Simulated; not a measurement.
# GaB+ (doublet): PBE, BLYP, r2SCAN, B97M-V, PBE0, B3LYP, wB97M-V over vertical spin and charge gaps, def2-QZVPP

How well do these functionals follow the top wave-function level for GaB+ (doublet) over vertical spin and charge gaps?

Program: an electronic-structure code, Gaussian basis. Level of theory: def2-QZVPP, all electrons in the functionals. These are calculated values, not measurements.

To be run: PBE, BLYP, r2SCAN, B97M-V, PBE0, B3LYP, wB97M-V, at charge 1, doublet; charge 0, singlet; charge 0, triplet; charge 1, quartet.

8 further runs of the same task are left out: 8 set aside as unsound or not needed.

**1. The system**

The geometry is a PBE0/def2-TZVP stationary point (not a proven minimum). No spin-orbit coupling is included. The filled d shell of Ga may be among the frozen orbitals whatever the setting's name suggests; the logs give the count.

2 atoms, charge 1, spin multiplicity 2.

Atoms are counted from 1 here; the program's logs count them from 0.

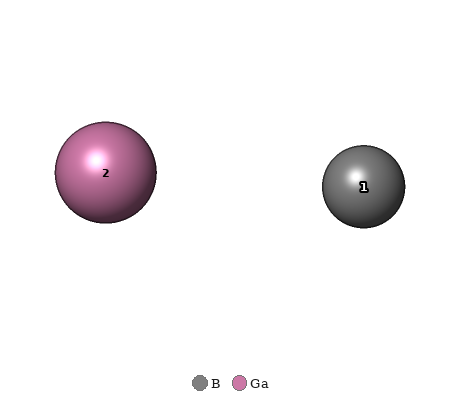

The structure; boron grey, gallium pink; atoms are numbered from 1 in the order of the file.

No dispersion term is added; B97M-V, wB97M-V hold VV10 nonlocal correlation. B3LYP takes the VWN-RPA correlation.

The geometry shown and the zero of energy belong to the point charge 1, doublet. The yardstick, RCCSD(T), and other wave-function levels (R restricted, U unrestricted, valence and pair active spaces) come from earlier runs.

**2. PBE, charge 1, doublet**

Contents of in.yaml:

```yaml
crystal:
  periodic: [false, false, false]
  atoms:
    - {symbol: B, position_ang: [0.000000, 0.000000, 0.000000]}
    - {symbol: Ga, position_ang: [0.000000, 0.000000, 2.772800]}
basis:
  gaussian: {orbitals: "def2-QZVPP.json"}
total_charge: 1
magnetization: {spin_polarized: true, initial_magnetization: 1}
hamiltonian: {xc: {name: PBE}}
output: {orbitals: {seedname: orbitals}}
```

Command:

```sh
$ dft run in.yaml --threads 1 --pin off --events-out ev --progress --plain --max-ram 2393MiB
```

Output:

```text
Functional definition: PBE
  name "PBE"
  cite "Perdew, Burke & Ernzerhof, Phys. Rev. Lett. 77, 3865 (1996) doi:10.1103/PhysRevLett.77.3865"
  parent pbe
  parameter kappa = 0.804
  parameter beta = 0.06672455060314922
  exchange = pbe_x(kappa = kappa, mu = beta*pi^2/3)
  correlation = pbe_c(beta = beta)
702 factors; their error is unknown
mean field evaluation 1: about -53033.1353 eV, gradient 1.7e1 eV
mean field evaluation 2: about -53026.4206 eV, gradient 3.1e1 eV
mean field evaluation 4: about -53034.6630 eV, gradient 2.3e0 eV
mean field evaluation 8: about -53034.6926 eV, gradient 7.9e-2 eV
mean field evaluation 16: about -53034.0430 eV, gradient 4.4e0 eV
mean field evaluation 32: about -53034.2142 eV, gradient 6.0e-6 eV
mean field -53034.69263761 eV, -1948.9890062262 hartree, gradient 1.5e-5 eV, S^2 0.754951; 6 other end points of the search recorded, 0 dependent functions left out
reference -53034.69268093 eV, -1948.9890078185 hartree; 18, 17 occupied and 128, 129 virtual orbitals, 702 factors
Total energy: -53034.69268093 eV, -1948.9890078185 hartree
```

Run time: 15 s. Hardware: 1 thread of Arm Neoverse N1, shared host.

From the report: ⟨S²⟩ of the determinant 0.755 (pure doublet: 0.75).

**3. PBE, charge 0, singlet**

Changes to in.yaml since step 2:

```diff
@@ -7,4 +7,3 @@
   gaussian: {orbitals: "def2-QZVPP.json"}
-total_charge: 1
-magnetization: {spin_polarized: true, initial_magnetization: 1}
+magnetization: {spin_polarized: true, initial_magnetization: 0}
 hamiltonian: {xc: {name: PBE}}
```

Launched as before.

Output, shortened:

```text
Functional definition: PBE
  name "PBE"
  cite "Perdew, Burke & Ernzerhof, Phys. Rev. Lett. 77, 3865 (1996) doi:10.1103/PhysRevLett.77.3865"
  parent pbe
[...]
702 factors; their error is unknown
[...]
mean field -53041.32205495 eV, -1949.2326328201 hartree, gradient 2.2e-6 eV, S^2 0.955518; 17 other end points of the search recorded, 0 dependent functions left out
reference -53041.32209207 eV, -1949.2326341841 hartree; 18, 18 occupied and 128, 128 virtual orbitals, 702 factors
Total energy: -53041.32209207 eV, -1949.2326341841 hartree
```

Wall time 60 s (1 thread of Arm Neoverse N1, shared host); peak memory 0.28 GiB.

From the report: ⟨S²⟩ of the determinant 0.956 (pure singlet: 0.00). The determinant is far from a pure spin state, so its energy mixes those of several spin states (harmless only where they are near-degenerate, as at dissociation).

From charge 1, doublet: -6.629 eV.

**4. PBE, charge 0, triplet**

Changes to in.yaml since step 3:

```diff
@@ -7,3 +7,3 @@
   gaussian: {orbitals: "def2-QZVPP.json"}
-magnetization: {spin_polarized: true, initial_magnetization: 0}
+magnetization: {spin_polarized: true, initial_magnetization: 2}
 hamiltonian: {xc: {name: PBE}}
```

Same command.

Output, shortened:

```text
Functional definition: PBE
  name "PBE"
  cite "Perdew, Burke & Ernzerhof, Phys. Rev. Lett. 77, 3865 (1996) doi:10.1103/PhysRevLett.77.3865"
  parent pbe
[...]
702 factors; their error is unknown
[...]
mean field -53041.42608680 eV, -1949.2364559200 hartree, gradient 2.5e-5 eV, S^2 2.003785; 10 other end points of the search recorded, 0 dependent functions left out
reference -53041.42612739 eV, -1949.2364574116 hartree; 19, 17 occupied and 127, 129 virtual orbitals, 702 factors
Total energy: -53041.42612739 eV, -1949.2364574116 hartree
```

Run time: 24 s. Hardware: 1 thread of Arm Neoverse N1, shared host; peak memory 0.25 GiB.

From the report: ⟨S²⟩ of the determinant 2.004 (pure triplet: 2.00).

From charge 1, doublet: -6.733 eV.

**5. PBE, charge 1, quartet**

Changes to in.yaml since step 4:

```diff
@@ -7,3 +7,4 @@
   gaussian: {orbitals: "def2-QZVPP.json"}
-magnetization: {spin_polarized: true, initial_magnetization: 2}
+total_charge: 1
+magnetization: {spin_polarized: true, initial_magnetization: 3}
 hamiltonian: {xc: {name: PBE}}
```

Same command.

Output:

```text
Functional definition: PBE
  name "PBE"
  cite "Perdew, Burke & Ernzerhof, Phys. Rev. Lett. 77, 3865 (1996) doi:10.1103/PhysRevLett.77.3865"
  parent pbe
  parameter kappa = 0.804
  parameter beta = 0.06672455060314922
  exchange = pbe_x(kappa = kappa, mu = beta*pi^2/3)
  correlation = pbe_c(beta = beta)
702 factors; their error is unknown
mean field evaluation 1: about -53023.9354 eV, gradient 2.8e1 eV
mean field evaluation 2: about -52978.4947 eV, gradient 6.4e1 eV
mean field evaluation 4: about -53029.1910 eV, gradient 1.3e1 eV
mean field evaluation 8: about -53031.5189 eV, gradient 2.3e-1 eV
mean field evaluation 16: about -53031.5136 eV, gradient 3.0e-5 eV
mean field evaluation 32: about -53030.9797 eV, gradient 8.8e-6 eV
mean field evaluation 64: about -53031.5074 eV, gradient 7.0e-1 eV
mean field -53031.51361633 eV, -1948.8721793491 hartree, gradient 3.0e-5 eV, S^2 3.754866; 9 other end points of the search recorded, 0 dependent functions left out
reference -53031.51366658 eV, -1948.8721811959 hartree; 19, 16 occupied and 127, 130 virtual orbitals, 702 factors
Total energy: -53031.51366658 eV, -1948.8721811959 hartree
```

It took 19 s on 1 thread of Arm Neoverse N1, shared host.

From the report: ⟨S²⟩ of the determinant 3.755 (pure quartet: 3.75).

From charge 1, doublet: +3.179 eV.

**6. BLYP, charge 1, doublet**

Changes to in.yaml since step 5:

```diff
@@ -8,4 +8,3 @@
 total_charge: 1
-magnetization: {spin_polarized: true, initial_magnetization: 3}
-hamiltonian: {xc: {name: PBE}}
-output: {orbitals: {seedname: orbitals}}
+magnetization: {spin_polarized: true, initial_magnetization: 1}
+hamiltonian: {xc: {name: BLYP}}
```

Same command.

Output:

```text
Functional definition: BLYP
  name "BLYP"
  cite "Becke, Phys. Rev. A 38, 3098 (1988) doi:10.1103/PhysRevA.38.3098"
  cite "Lee, Yang & Parr, Phys. Rev. B 37, 785 (1988) doi:10.1103/PhysRevB.37.785"
  parameter beta = 0.0042
  parameter a = 0.04918
  parameter b = 0.132
  parameter c = 0.2533
  parameter d = 0.349
  exchange = b88_x(beta = beta)
  correlation = lyp_c(a = a, b = b, c = c, d = d)
702 factors; their error is unknown
mean field evaluation 1: about -53044.3392 eV, gradient 1.8e1 eV
mean field evaluation 2: about -53037.0922 eV, gradient 3.3e1 eV
mean field evaluation 4: about -53045.9466 eV, gradient 2.3e0 eV
mean field evaluation 8: about -53045.9849 eV, gradient 8.3e-2 eV
mean field evaluation 16: about -53045.9849 eV, gradient 2.8e-5 eV
mean field evaluation 32: about -53045.5163 eV, gradient 1.6e-3 eV
mean field -53045.98492317 eV, -1949.4039900665 hartree, gradient 6.0e-6 eV, S^2 0.753838; 5 other end points of the search recorded, 0 dependent functions left out
reference -53045.98520747 eV, -1949.4040005142 hartree; 18, 17 occupied and 128, 129 virtual orbitals, 702 factors
Total energy: -53045.98520747 eV, -1949.4040005142 hartree
```

It took 16 s on 1 thread of Arm Neoverse N1, shared host.

From the report: ⟨S²⟩ of the determinant 0.754 (pure doublet: 0.75).

**7. BLYP, charge 0, singlet**

Changes to in.yaml since step 6:

```diff
@@ -7,4 +7,3 @@
   gaussian: {orbitals: "def2-QZVPP.json"}
-total_charge: 1
-magnetization: {spin_polarized: true, initial_magnetization: 1}
+magnetization: {spin_polarized: true, initial_magnetization: 0}
 hamiltonian: {xc: {name: BLYP}}
```

The command is unchanged.

Output, shortened:

```text
Functional definition: BLYP
  name "BLYP"
  cite "Becke, Phys. Rev. A 38, 3098 (1988) doi:10.1103/PhysRevA.38.3098"
  cite "Lee, Yang & Parr, Phys. Rev. B 37, 785 (1988) doi:10.1103/PhysRevB.37.785"
[...]
702 factors; their error is unknown
[...]
mean field -53052.46020908 eV, -1949.6419524345 hartree, gradient 1.0e-5 eV, S^2 0.942939; 17 other end points of the search recorded, 0 dependent functions left out
reference -53052.46046413 eV, -1949.6419618075 hartree; 18, 18 occupied and 128, 128 virtual orbitals, 702 factors
Total energy: -53052.46046413 eV, -1949.6419618075 hartree
```

It took 64 s on 1 thread of Arm Neoverse N1, shared host; peak memory 0.28 GiB.

From the report: ⟨S²⟩ of the determinant 0.943 (pure singlet: 0.00). The determinant is far from a pure spin state, so its energy mixes those of several spin states (harmless only where they are near-degenerate, as at dissociation).

From charge 1, doublet: -6.475 eV.

**8. BLYP, charge 0, triplet**

Changes to in.yaml since step 7:

```diff
@@ -7,3 +7,3 @@
   gaussian: {orbitals: "def2-QZVPP.json"}
-magnetization: {spin_polarized: true, initial_magnetization: 0}
+magnetization: {spin_polarized: true, initial_magnetization: 2}
 hamiltonian: {xc: {name: BLYP}}
```

Launched as before.

Output, shortened:

```text
Functional definition: BLYP
  name "BLYP"
  cite "Becke, Phys. Rev. A 38, 3098 (1988) doi:10.1103/PhysRevA.38.3098"
  cite "Lee, Yang & Parr, Phys. Rev. B 37, 785 (1988) doi:10.1103/PhysRevB.37.785"
[...]
702 factors; their error is unknown
[...]
mean field -53052.52651299 eV, -1949.6443890583 hartree, gradient 9.4e-6 eV, S^2 2.003148; 10 other end points of the search recorded, 0 dependent functions left out
reference -53052.52676848 eV, -1949.6443984475 hartree; 19, 17 occupied and 127, 129 virtual orbitals, 702 factors
Total energy: -53052.52676848 eV, -1949.6443984475 hartree
```

It took 24 s on 1 thread of Arm Neoverse N1, shared host; peak memory 0.26 GiB.

From the report: ⟨S²⟩ of the determinant 2.003 (pure triplet: 2.00).

From charge 1, doublet: -6.542 eV.

**9. BLYP, charge 1, quartet**

Changes to in.yaml since step 8:

```diff
@@ -7,3 +7,4 @@
   gaussian: {orbitals: "def2-QZVPP.json"}
-magnetization: {spin_polarized: true, initial_magnetization: 2}
+total_charge: 1
+magnetization: {spin_polarized: true, initial_magnetization: 3}
 hamiltonian: {xc: {name: BLYP}}
```

Launched as before.

Output, shortened:

```text
Functional definition: BLYP
  name "BLYP"
  cite "Becke, Phys. Rev. A 38, 3098 (1988) doi:10.1103/PhysRevA.38.3098"
  cite "Lee, Yang & Parr, Phys. Rev. B 37, 785 (1988) doi:10.1103/PhysRevB.37.785"
[...]
702 factors; their error is unknown
[...]
mean field -53042.53483534 eV, -1949.2772016772 hartree, gradient 6.7e-6 eV, S^2 3.753613; 10 other end points of the search recorded, 0 dependent functions left out
reference -53042.53512180 eV, -1949.2772122047 hartree; 19, 16 occupied and 127, 130 virtual orbitals, 702 factors
Total energy: -53042.53512180 eV, -1949.2772122047 hartree
```

It took 32 s on 1 thread of Arm Neoverse N1, shared host; peak memory 0.25 GiB.

From the report: ⟨S²⟩ of the determinant 3.754 (pure quartet: 3.75).

From charge 1, doublet: +3.450 eV.

**10. r2SCAN, charge 1, doublet**

Changes to in.yaml since step 9:

```diff
@@ -8,3 +8,3 @@
 total_charge: 1
-magnetization: {spin_polarized: true, initial_magnetization: 3}
-hamiltonian: {xc: {name: BLYP}}
+magnetization: {spin_polarized: true, initial_magnetization: 1}
+hamiltonian: {xc: {name: r2SCAN}}
```

The command is unchanged.

Output, shortened:

```text
Functional definition: r2SCAN
  name "r2SCAN"
  cite "Furness, Kaplan, Ning, Perdew & Sun, J. Phys. Chem. Lett. 11, 8208 (2020) doi:10.1021/acs.jpclett.0c02405"
  cite "Furness, Kaplan, Ning, Perdew & Sun, J. Phys. Chem. Lett. 11, 9248 (2020) doi:10.1021/acs.jpclett.0c03077"
  parent r2scan
[...]
702 factors; their error is unknown
[...]
mean field -53042.63254614 eV, -1949.2807924829 hartree, gradient 2.2e-5 eV, S^2 0.764909; 5 other end points of the search recorded, 0 dependent functions left out
reference -53042.63256259 eV, -1949.2807930875 hartree; 18, 17 occupied and 128, 129 virtual orbitals, 702 factors
Total energy: -53042.63256259 eV, -1949.2807930875 hartree
```

Run time: 55 s. Hardware: 1 thread of Arm Neoverse N1, shared host; peak memory 0.29 GiB.

From the report: ⟨S²⟩ of the determinant 0.765 (pure doublet: 0.75).

**11. r2SCAN, charge 0, singlet**

Changes to in.yaml since step 10:

```diff
@@ -7,4 +7,3 @@
   gaussian: {orbitals: "def2-QZVPP.json"}
-total_charge: 1
-magnetization: {spin_polarized: true, initial_magnetization: 1}
+magnetization: {spin_polarized: true, initial_magnetization: 0}
 hamiltonian: {xc: {name: r2SCAN}}
```

Launched as before.

Output, shortened:

```text
Functional definition: r2SCAN
  name "r2SCAN"
  cite "Furness, Kaplan, Ning, Perdew & Sun, J. Phys. Chem. Lett. 11, 8208 (2020) doi:10.1021/acs.jpclett.0c02405"
  cite "Furness, Kaplan, Ning, Perdew & Sun, J. Phys. Chem. Lett. 11, 9248 (2020) doi:10.1021/acs.jpclett.0c03077"
  parent r2scan
[...]
702 factors; their error is unknown
[...]
mean field -53049.30762473 eV, -1949.5260970965 hartree, gradient 2.3e-6 eV, S^2 1.004437; 19 other end points of the search recorded, 0 dependent functions left out
reference -53049.30764525 eV, -1949.5260978506 hartree; 18, 18 occupied and 128, 128 virtual orbitals, 702 factors
Total energy: -53049.30764525 eV, -1949.5260978506 hartree
```

It took 2.5 min on 1 thread of Arm Neoverse N1, shared host; peak memory 0.32 GiB.

From the report: ⟨S²⟩ of the determinant 1.004 (pure singlet: 0.00). The determinant is far from a pure spin state, so its energy mixes those of several spin states (harmless only where they are near-degenerate, as at dissociation).

From charge 1, doublet: -6.675 eV.

**12. r2SCAN, charge 0, triplet**

Changes to in.yaml since step 11:

```diff
@@ -7,3 +7,3 @@
   gaussian: {orbitals: "def2-QZVPP.json"}
-magnetization: {spin_polarized: true, initial_magnetization: 0}
+magnetization: {spin_polarized: true, initial_magnetization: 2}
 hamiltonian: {xc: {name: r2SCAN}}
```

The command is unchanged.

Output, shortened:

```text
Functional definition: r2SCAN
  name "r2SCAN"
  cite "Furness, Kaplan, Ning, Perdew & Sun, J. Phys. Chem. Lett. 11, 8208 (2020) doi:10.1021/acs.jpclett.0c02405"
  cite "Furness, Kaplan, Ning, Perdew & Sun, J. Phys. Chem. Lett. 11, 9248 (2020) doi:10.1021/acs.jpclett.0c03077"
  parent r2scan
[...]
702 factors; their error is unknown
[...]
mean field -53049.42807863 eV, -1949.5305236959 hartree, gradient 4.5e-5 eV, S^2 2.011739; 9 other end points of the search recorded, 0 dependent functions left out
reference -53049.42809873 eV, -1949.5305244344 hartree; 19, 17 occupied and 127, 129 virtual orbitals, 702 factors
Total energy: -53049.42809873 eV, -1949.5305244344 hartree
```

Wall time 67 s (1 thread of Arm Neoverse N1, shared host); peak memory 0.31 GiB.

From the report: ⟨S²⟩ of the determinant 2.012 (pure triplet: 2.00).

From charge 1, doublet: -6.796 eV.

**13. r2SCAN, charge 1, quartet**

Changes to in.yaml since step 12:

```diff
@@ -7,3 +7,4 @@
   gaussian: {orbitals: "def2-QZVPP.json"}
-magnetization: {spin_polarized: true, initial_magnetization: 2}
+total_charge: 1
+magnetization: {spin_polarized: true, initial_magnetization: 3}
 hamiltonian: {xc: {name: r2SCAN}}
```

Same command.

Output, shortened:

```text
Functional definition: r2SCAN
  name "r2SCAN"
  cite "Furness, Kaplan, Ning, Perdew & Sun, J. Phys. Chem. Lett. 11, 8208 (2020) doi:10.1021/acs.jpclett.0c02405"
  cite "Furness, Kaplan, Ning, Perdew & Sun, J. Phys. Chem. Lett. 11, 9248 (2020) doi:10.1021/acs.jpclett.0c03077"
  parent r2scan
[...]
702 factors; their error is unknown
[...]
mean field -53039.80561343 eV, -1949.1769046221 hartree, gradient 2.9e-6 eV, S^2 3.767637; 9 other end points of the search recorded, 0 dependent functions left out
reference -53039.80563284 eV, -1949.1769053355 hartree; 19, 16 occupied and 127, 130 virtual orbitals, 702 factors
Total energy: -53039.80563284 eV, -1949.1769053355 hartree
```

It took 34 s on 1 thread of Arm Neoverse N1, shared host; peak memory 0.27 GiB.

From the report: ⟨S²⟩ of the determinant 3.768 (pure quartet: 3.75).

From charge 1, doublet: +2.827 eV.

**14. B97M-V, charge 1, doublet**

Changes to in.yaml since step 13:

```diff
@@ -8,3 +8,3 @@
 total_charge: 1
-magnetization: {spin_polarized: true, initial_magnetization: 3}
-hamiltonian: {xc: {name: r2SCAN}}
+magnetization: {spin_polarized: true, initial_magnetization: 1}
+hamiltonian: {xc: {name: B97M-V}}
```

The command is unchanged.

Output, shortened:

```text
Functional definition: B97M-V
  name "B97M-V"
  cite "Mardirossian & Head-Gordon, J. Chem. Phys. 142, 074111 (2015) doi:10.1063/1.4907719"
  cite "Becke, J. Chem. Phys. 107, 8554 (1997) doi:10.1063/1.475007"
  cite "Vydrov & Van Voorhis, J. Chem. Phys. 133, 244103 (2010) doi:10.1063/1.3521275"
  # Of w^i u^j: cxij and so on, Table III.
[...]
  gx(w, u) = cx00 + cx01*u + cx02*u^2 + (cx10 + cx11*u)*w
  gss(w, u) = css00 + css02*u^2 + css10*w + (css32*w^3 + css42*w^4)*u^2
  gos(w, u) = cos00 + cos01*u + cos03*u^3 + cos10*w + cos32*w^3*u^2
[...]
      + integral(e_c_pw_mod_opposite_spin*gos(b97_w_opposite, b97_u_opposite)) + vv10(b, c)
702 factors; their error is unknown
[...]
mean field -53033.84027074 eV, -1948.9576823216 hartree, gradient 1.5e-5 eV, S^2 0.753641; 4 other end points of the search recorded, 0 dependent functions left out
reference -53033.84033316 eV, -1948.9576846157 hartree; 18, 17 occupied and 128, 129 virtual orbitals, 702 factors
Total energy: -53033.84033316 eV, -1948.9576846157 hartree
```

Run time: 41 s. Hardware: 1 thread of Arm Neoverse N1, shared host; peak memory 0.31 GiB.

From the report: ⟨S²⟩ of the determinant 0.754 (pure doublet: 0.75).

**15. B97M-V, charge 0, singlet**

Changes to in.yaml since step 14:

```diff
@@ -7,4 +7,3 @@
   gaussian: {orbitals: "def2-QZVPP.json"}
-total_charge: 1
-magnetization: {spin_polarized: true, initial_magnetization: 1}
+magnetization: {spin_polarized: true, initial_magnetization: 0}
 hamiltonian: {xc: {name: B97M-V}}
```

The command is unchanged.

Output, shortened:

```text
Functional definition: B97M-V
  name "B97M-V"
  cite "Mardirossian & Head-Gordon, J. Chem. Phys. 142, 074111 (2015) doi:10.1063/1.4907719"
  cite "Becke, J. Chem. Phys. 107, 8554 (1997) doi:10.1063/1.475007"
  cite "Vydrov & Van Voorhis, J. Chem. Phys. 133, 244103 (2010) doi:10.1063/1.3521275"
  # Of w^i u^j: cxij and so on, Table III.
[...]
  gx(w, u) = cx00 + cx01*u + cx02*u^2 + (cx10 + cx11*u)*w
  gss(w, u) = css00 + css02*u^2 + css10*w + (css32*w^3 + css42*w^4)*u^2
  gos(w, u) = cos00 + cos01*u + cos03*u^3 + cos10*w + cos32*w^3*u^2
[...]
      + integral(e_c_pw_mod_opposite_spin*gos(b97_w_opposite, b97_u_opposite)) + vv10(b, c)
702 factors; their error is unknown
[...]
mean field -53040.22978127 eV, -1949.1924925026 hartree, gradient 8.1e-6 eV, S^2 0.908950; 21 other end points of the search recorded, 0 dependent functions left out
reference -53040.22983420 eV, -1949.1924944477 hartree; 18, 18 occupied and 128, 128 virtual orbitals, 702 factors
Total energy: -53040.22983420 eV, -1949.1924944477 hartree
```

Wall time 3.5 min (1 thread of Arm Neoverse N1, shared host); peak memory 0.37 GiB.

From the report: ⟨S²⟩ of the determinant 0.909 (pure singlet: 0.00). The determinant is far from a pure spin state, so its energy mixes those of several spin states (harmless only where they are near-degenerate, as at dissociation).

From charge 1, doublet: -6.390 eV.

**16. B97M-V, charge 0, triplet**

Changes to in.yaml since step 15:

```diff
@@ -7,3 +7,3 @@
   gaussian: {orbitals: "def2-QZVPP.json"}
-magnetization: {spin_polarized: true, initial_magnetization: 0}
+magnetization: {spin_polarized: true, initial_magnetization: 2}
 hamiltonian: {xc: {name: B97M-V}}
```

Launched as before.

Output, shortened:

```text
Functional definition: B97M-V
  name "B97M-V"
  cite "Mardirossian & Head-Gordon, J. Chem. Phys. 142, 074111 (2015) doi:10.1063/1.4907719"
  cite "Becke, J. Chem. Phys. 107, 8554 (1997) doi:10.1063/1.475007"
  cite "Vydrov & Van Voorhis, J. Chem. Phys. 133, 244103 (2010) doi:10.1063/1.3521275"
  # Of w^i u^j: cxij and so on, Table III.
[...]
  gx(w, u) = cx00 + cx01*u + cx02*u^2 + (cx10 + cx11*u)*w
  gss(w, u) = css00 + css02*u^2 + css10*w + (css32*w^3 + css42*w^4)*u^2
  gos(w, u) = cos00 + cos01*u + cos03*u^3 + cos10*w + cos32*w^3*u^2
[...]
      + integral(e_c_pw_mod_opposite_spin*gos(b97_w_opposite, b97_u_opposite)) + vv10(b, c)
702 factors; their error is unknown
[...]
mean field -53040.52652521 eV, -1949.2033976413 hartree, gradient 1.4e-5 eV, S^2 2.005033; 8 other end points of the search recorded, 0 dependent functions left out
reference -53040.52658229 eV, -1949.2033997388 hartree; 19, 17 occupied and 127, 129 virtual orbitals, 702 factors
Total energy: -53040.52658229 eV, -1949.2033997388 hartree
```

Wall time 74 s (1 thread of Arm Neoverse N1, shared host); peak memory 0.35 GiB.

From the report: ⟨S²⟩ of the determinant 2.005 (pure triplet: 2.00).

From charge 1, doublet: -6.686 eV.

(Part 1 of 2 ends here.)
